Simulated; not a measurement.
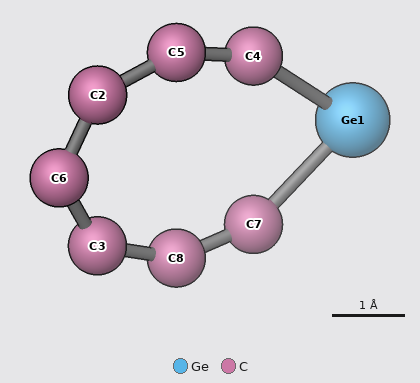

**Figure 1.** The starting structure (ball-and-stick view, seen at a tilt; atoms are numbered from 1 in the order of the input). Sticks mark near contacts. Bond lengths as drawn: C–C 1.25 to 1.32 Å and C–Ge 2.04 Å.

**Geometry relaxation, with input and output: C7Ge (charge +1)**

System: C7Ge, charge +1, multiplicity 2.
Method: UKS PBE-D4/def2-SVP.

The geometry: GFN2-xTB start. Figures and captions count atoms from 1; the log counts them from 0 in places.

**The program's output**
```
Functional definition: PBE
  name "PBE"
  cite "Perdew, Burke & Ernzerhof, Phys. Rev. Lett. 77, 3865 (1996) doi:10.1103/PhysRevLett.77.3865"
  parent pbe
  parameter kappa = 0.804
  parameter beta = 0.06672455060314922
  exchange = pbe_x(kappa = kappa, mu = beta*pi^2/3)
  correlation = pbe_c(beta = beta)
these checks for a lower state are left out or cut short: stability, starts, cluster_reference, orbital_swaps, neighbouring_geometries, increment
1457 factors; their error is unknown
mean field evaluation 1: about -63678.3744 eV, gradient 7.5e1 eV
mean field evaluation 2: about -62707.4082 eV, gradient 3.5e2 eV
mean field evaluation 4: about -63706.1041 eV, gradient 5.6e1 eV
mean field evaluation 8: about -63729.4830 eV, gradient 3.2e0 eV
mean field evaluation 16: about -63729.4552 eV, gradient 5.1e-2 eV
mean field evaluation 32: about -63729.4552 eV, gradient 1.9e-5 eV
mean field -63729.45518689 eV, -2342.0142807418 hartree, gradient 9.6e-6 eV, S^2 0.773452; 0 other end points of the search recorded, 0 dependent functions left out
the calculation of the forces begins
reference -63729.45521795 eV, -2342.0142818834 hartree; 37, 36 occupied and 93, 94 virtual orbitals, 1457 factors
relax step   1: F+E_penalty+E_count = -63729.78461713 eV  Δ(F+E_penalty+E_count) = +0.000e0 eV  max|allowed force component| = 1.906e0 eV/Å  Δτ_max = 0.0000 Å  (31 SCF iters, accepted)
these checks for a lower state are left out or cut short: stability, starts, cluster_reference, orbital_swaps, neighbouring_geometries, increment
1457 factors; their error is unknown
mean field -63729.54026790 eV, -2342.0174074114 hartree, gradient 2.3e-6 eV, S^2 0.776103; 0 other end points of the search recorded, 0 dependent functions left out
the calculation of the forces begins
reference -63729.54029902 eV, -2342.0174085550 hartree; 37, 36 occupied and 93, 94 virtual orbitals, 1457 factors
relax step   2: F+E_penalty+E_count = -63729.86724582 eV  Δ(F+E_penalty+E_count) = -8.263e-2 eV  max|allowed force component| = 4.942e-1 eV/Å  Δτ_max = 0.0253 Å  (31 SCF iters, accepted)
these checks for a lower state are left out or cut short: stability, starts, cluster_reference, orbital_swaps, neighbouring_geometries, increment
1457 factors; their error is unknown
mean field -63729.55484949 eV, -2342.0179432750 hartree, gradient 3.0e-6 eV, S^2 0.776963; 0 other end points of the search recorded, 0 dependent functions left out
the calculation of the forces begins
reference -63729.55488062 eV, -2342.0179444191 hartree; 37, 36 occupied and 93, 94 virtual orbitals, 1457 factors
relax step   3: F+E_penalty+E_count = -63729.88152424 eV  Δ(F+E_penalty+E_count) = -1.428e-2 eV  max|allowed force component| = 3.218e-1 eV/Å  Δτ_max = 0.0151 Å  (29 SCF iters, accepted)
these checks for a lower state are left out or cut short: stability, starts, cluster_reference, orbital_swaps, neighbouring_geometries, increment
1457 factors; their error is unknown
mean field -63729.58870045 eV, -2342.0191872749 hartree, gradient 2.3e-6 eV, S^2 0.775104; 0 other end points of the search recorded, 0 dependent functions left out
the calculation of the forces begins
reference -63729.58873156 eV, -2342.0191884183 hartree; 37, 36 occupied and 93, 94 virtual orbitals, 1457 factors
relax step   4: F+E_penalty+E_count = -63729.91699512 eV  Δ(F+E_penalty+E_count) = -3.547e-2 eV  max|allowed force component| = 4.006e-1 eV/Å  Δτ_max = 0.0541 Å  (35 SCF iters, accepted)
these checks for a lower state are left out or cut short: stability, starts, cluster_reference, orbital_swaps, neighbouring_geometries, increment
1457 factors; their error is unknown
mean field evaluation 64: about -63729.5998 eV, gradient 1.6e-6 eV
mean field -63729.59980875 eV, -2342.0195954974 hartree, gradient 1.6e-6 eV, S^2 0.775651; 0 other end points of the search recorded, 0 dependent functions left out
the calculation of the forces begins
reference -63729.59983983 eV, -2342.0195966396 hartree; 37, 36 occupied and 93, 94 virtual orbitals, 1457 factors
relax step   5: F+E_penalty+E_count = -63729.92802105 eV  Δ(F+E_penalty+E_count) = -1.103e-2 eV  max|allowed force component| = 1.871e-1 eV/Å  Δτ_max = 0.0411 Å  (26 SCF iters, accepted)
these checks for a lower state are left out or cut short: stability, starts, cluster_reference, orbital_swaps, neighbouring_geometries, increment
1457 factors; their error is unknown
mean field -63729.60109302 eV, -2342.0196426932 hartree, gradient 2.0e-6 eV, S^2 0.775430; 0 other end points of the search recorded, 0 dependent functions left out
the calculation of the forces begins
reference -63729.60112411 eV, -2342.0196438360 hartree; 37, 36 occupied and 93, 94 virtual orbitals, 1457 factors
relax step   6: F+E_penalty+E_count = -63729.92907438 eV  Δ(F+E_penalty+E_count) = -1.053e-3 eV  max|allowed force component| = 2.439e-2 eV/Å  Δτ_max = 0.0044 Å  (28 SCF iters, accepted)
these checks for a lower state are left out or cut short: stability, starts, cluster_reference, orbital_swaps, neighbouring_geometries, increment
1457 factors; their error is unknown
mean field -63729.60123496 eV, -2342.0196479096 hartree, gradient 1.8e-6 eV, S^2 0.775374; 0 other end points of the search recorded, 0 dependent functions left out
the calculation of the forces begins
reference -63729.60126606 eV, -2342.0196490523 hartree; 37, 36 occupied and 93, 94 virtual orbitals, 1457 factors
relax step   7: F+E_penalty+E_count = -63729.92913988 eV  Δ(F+E_penalty+E_count) = -6.550e-5 eV  max|allowed force component| = 8.029e-3 eV/Å  Δτ_max = 0.0026 Å  (20 SCF iters, accepted)
```

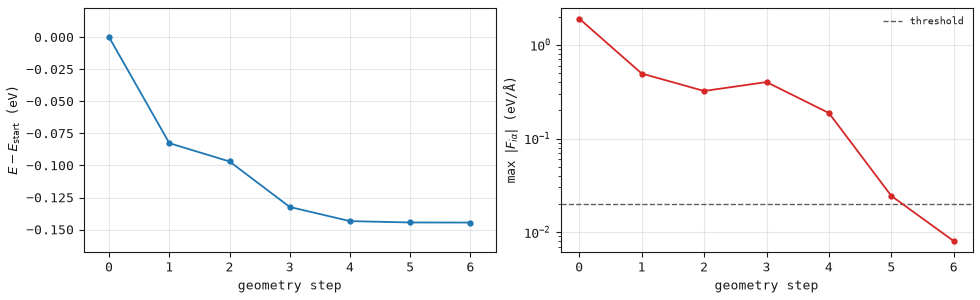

**Figure 2.** Progress of the relaxation, step by step (the first geometry is step 0 here and step 1 in the log).

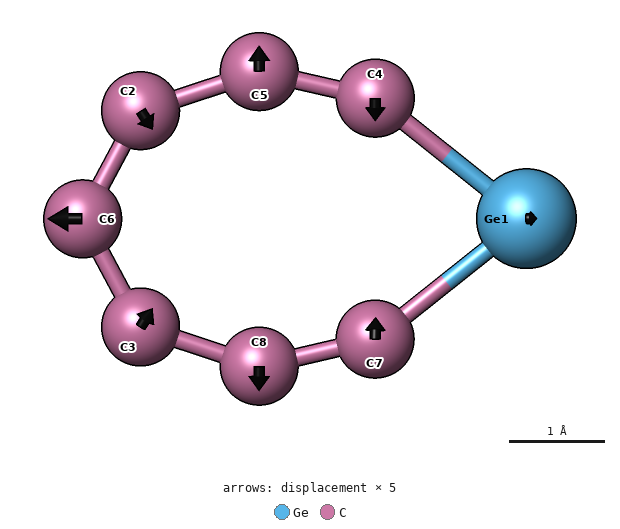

**Figure 3.** The starting structure with the displacements as black arrows, magnified 5 times (ball-and-stick view, seen on its broad side). The two geometries are laid on each other by the best rigid fit. Over 6 geometry steps the energy falls by 0.145 eV. Largest force component: 1.9 eV/Å at the start, 0.008 eV/Å at the end. The atom that moves furthest after the best rigid fit is C6 (0.076 Å). Largest moves by element: C 0.076 Å, Ge 0.024 Å. Among the contacts that change: C4–C5 1.253 → 1.281 Å, C2–C6 1.292 → 1.309 Å, Ge1–C4 2.038 → 2.025 Å, C2–C5 1.315 → 1.324 Å. Among the angles that change: C2–C6–C3 123.7° → 114.2°, C5–C2–C6 136.3° → 145.4°, C3–C8–C7 148.6° → 140.0°. (Atoms are counted from 1 in the order of the input.)

```
Total energy: -63729.92917097 eV, -2342.0316993358 hartree
Atom 0 at    -0.284035    -1.164419     2.447207 Å, force     0.000128     0.000525     0.000294 eV/Å
Atom 1 at     0.936689    -0.143493    -1.446809 Å, force     0.002350    -0.004181     0.002691 eV/Å
Atom 2 at    -0.664101     1.279439    -0.955622 Å, force    -0.002093     0.001739     0.006431 eV/Å
Atom 3 at     0.780582    -1.258000     0.727107 Å, force     0.004341    -0.003869    -0.003510 eV/Å
Atom 4 at     1.181422    -0.991964    -0.460397 Å, force    -0.001458     0.001069     0.002735 eV/Å
Atom 5 at     0.203146     0.864962    -1.843616 Å, force     0.000177     0.002855    -0.008029 eV/Å
Atom 6 at    -0.996918     0.324213     1.273680 Å, force    -0.003731     0.003934     0.000019 eV/Å
Atom 7 at    -1.156786     1.089262     0.258460 Å, force     0.000286    -0.002071    -0.000629 eV/Å
Dipole moment:     0.027559     0.122074    -0.263910 e Å
Checks for a lower state left out: stability, starts, cluster_reference, orbital_swaps, neighbouring_geometries, increment
```

**Trajectory as extended XYZ (Å, eV, eV/Å), 7 frames, from step=1 to step=7**
```
8
Properties=species:S:1:pos:R:3:forces:R:3 step=1 energy=-63729.78462
Ge   -0.2870   -1.1586    2.4239   -0.0057  -0.0495   0.1024
C     0.9673   -0.1601   -1.4802    0.1514  -0.0894  -0.0954
C    -0.6959    1.3117   -0.9722   -0.1330   0.1616  -0.0148
C     0.8175   -1.2893    0.7165   -0.6945  -0.3720   1.9062
C     1.1433   -0.9537   -0.4462    0.9394  -0.1658  -1.4442
C     0.1967    0.8341   -1.7750    0.1099   0.5085  -1.0983
C    -1.0252    0.3604    1.2860    0.3068  -1.2697   1.6085
C    -1.1167    1.0555    0.2473   -0.6742   1.2763  -0.9642
8
Properties=species:S:1:pos:R:3:forces:R:3 step=2 energy=-63729.86725
Ge   -0.2892   -1.1692    2.4467    0.0071   0.0079  -0.0143
C     0.9715   -0.1583   -1.4924   -0.1111  -0.0483   0.3140
C    -0.6971    1.3208   -0.9817    0.0570  -0.1941   0.2591
C     0.8095   -1.2889    0.7328   -0.2568   0.0847   0.3293
C     1.1500   -0.9580   -0.4516    0.3490  -0.1583  -0.3891
C     0.1987    0.8440   -1.7970    0.0467   0.2217  -0.4942
C    -1.0211    0.3466    1.2971    0.1896  -0.3227   0.1903
C    -1.1223    1.0631    0.2460   -0.2815   0.4091  -0.1950
8
Properties=species:S:1:pos:R:3:forces:R:3 step=3 energy=-63729.88152
Ge   -0.2896   -1.1730    2.4555    0.0099   0.0238  -0.0462
C     0.9704   -0.1577   -1.4923   -0.2216   0.0657   0.3218
C    -0.6952    1.3211   -0.9816    0.1756  -0.2833   0.1969
C     0.7989   -1.2794    0.7377   -0.1168   0.1632  -0.0647
C     1.1521   -0.9601   -0.4532    0.1834  -0.1726  -0.0613
C     0.1995    0.8483   -1.8070    0.0210   0.1107  -0.2576
C    -1.0119    0.3354    1.2947    0.1301  -0.0611  -0.1423
C    -1.1242    1.0653    0.2460   -0.1817   0.1536   0.0534
8
Properties=species:S:1:pos:R:3:forces:R:3 step=4 energy=-63729.91699
Ge   -0.2877   -1.1765    2.4690    0.0134   0.0558  -0.1085
C     0.9343   -0.1350   -1.4591    0.2535  -0.3911   0.2154
C    -0.6604    1.2821   -0.9705   -0.3153   0.1130   0.4006
C     0.7641   -1.2449    0.7384   -0.0354  -0.0015   0.0558
C     1.1514   -0.9655   -0.4497    0.1396  -0.0473  -0.1695
C     0.2045    0.8698   -1.8533    0.0334   0.1487  -0.3361
C    -0.9798    0.3075    1.2747    0.0188  -0.0379   0.0227
C    -1.1263    1.0625    0.2504   -0.1081   0.1604  -0.0805
8
Properties=species:S:1:pos:R:3:forces:R:3 step=5 energy=-63729.92802
Ge   -0.2839   -1.1635    2.4445   -0.0109  -0.0391   0.0845
C     0.9367   -0.1445   -1.4452   -0.1072   0.1564  -0.0742
C    -0.6645    1.2789   -0.9539    0.1358  -0.0551  -0.1487
C     0.7758   -1.2531    0.7287    0.0415  -0.0111  -0.0581
C     1.1810   -0.9924   -0.4590   -0.0090  -0.0039   0.0245
C     0.2033    0.8664   -1.8474   -0.0217  -0.0844   0.1871
C    -0.9924    0.3199    1.2723   -0.0258   0.0487  -0.0299
C    -1.1561    1.0884    0.2599   -0.0026  -0.0115   0.0148
8
Properties=species:S:1:pos:R:3:forces:R:3 step=6 energy=-63729.92907
Ge   -0.2842   -1.1649    2.4476   -0.0014  -0.0035   0.0098
C     0.9372   -0.1438   -1.4473   -0.0144   0.0198  -0.0072
C    -0.6647    1.2801   -0.9560    0.0196  -0.0079  -0.0153
C     0.7788   -1.2562    0.7278    0.0152  -0.0037  -0.0244
C     1.1805   -0.9912   -0.4600   -0.0029  -0.0094   0.0235
C     0.2031    0.8649   -1.8435   -0.0013  -0.0041   0.0061
C    -0.9950    0.3226    1.2732   -0.0099   0.0195  -0.0143
C    -1.1557    1.0885    0.2583   -0.0050  -0.0107   0.0218
8
Properties=species:S:1:pos:R:3:forces:R:3 step=7 energy=-63729.92914
Ge   -0.2840   -1.1644    2.4472    0.0001   0.0005   0.0003
C     0.9367   -0.1435   -1.4468    0.0024  -0.0042   0.0027
C    -0.6641    1.2794   -0.9556   -0.0021   0.0017   0.0064
C     0.7806   -1.2580    0.7271    0.0043  -0.0039  -0.0035
C     1.1814   -0.9920   -0.4604   -0.0015   0.0011   0.0027
C     0.2031    0.8650   -1.8436    0.0002   0.0029  -0.0080
C    -0.9969    0.3242    1.2737   -0.0037   0.0039   0.0000
C    -1.1568    1.0893    0.2585    0.0003  -0.0021  -0.0006
```

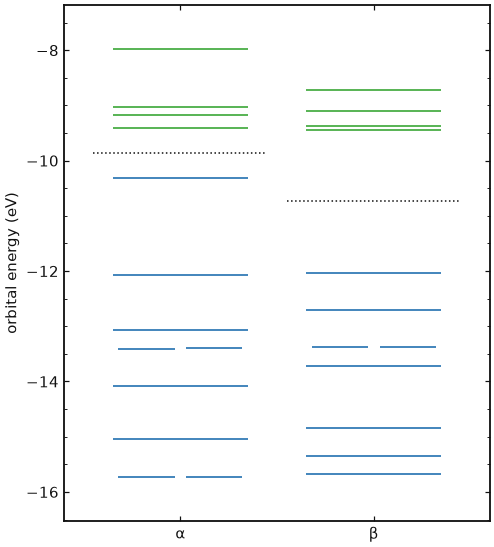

**Figure 4.** Orbital energies near the frontier for α and β spins; the dotted line parts filled from empty levels, and levels within 0.02 eV of each other stand side by side. α: highest filled −10.31 eV, lowest empty −9.41 eV, 0.90 eV apart; β: highest filled −12.03 eV, lowest empty −9.45 eV, 2.58 eV apart.

This output came from the following input.

**The input**
```yaml
crystal:
  periodic: [false, false, false]
  atoms:
    - {symbol: Ge, position_ang: [-0.287020, -1.158570, 2.423880]}
    - {symbol: C, position_ang: [0.967280, -0.160110, -1.480210]}
    - {symbol: C, position_ang: [-0.695930, 1.311680, -0.972230]}
    - {symbol: C, position_ang: [0.817530, -1.289310, 0.716480]}
    - {symbol: C, position_ang: [1.143300, -0.953680, -0.446230]}
    - {symbol: C, position_ang: [0.196700, 0.834070, -1.774970]}
    - {symbol: C, position_ang: [-1.025180, 0.360400, 1.286000]}
    - {symbol: C, position_ang: [-1.116680, 1.055520, 0.247290]}
basis:
  gaussian: {orbitals: def2-SVP}
total_charge: 1
magnetization: {spin_polarized: true, initial_magnetization: 1}
hamiltonian: {xc: pbe, dispersion: d4}
scf: {lower_state_search: "off"}
output: {orbitals: {seedname: orbitals}}
relax: {f_tol: 0.02, max_steps: 100}
```

Launch command:
```bash
dft run in.yaml --threads 4 --pin off --events-out ev --progress --plain --max-ram 4787MiB
```

**Results in brief**

- outcome: converged
- total energy: −63729.9292 eV
- mean-field energy: −63729.6013 eV
- dispersion energy: −0.3279 eV
- ⟨S²⟩: 0.775
- HOMO (either spin): −10.31 eV
- LUMO (either spin): −9.45 eV
- largest force (length of the vector) at the end: 0.009 eV/Å
- hardware: 4 threads of Arm Neoverse V2, 23 GiB of memory available, shared host
- wall time: 12 s (CPU time 44 s)
- peak memory: 0.19 GiB
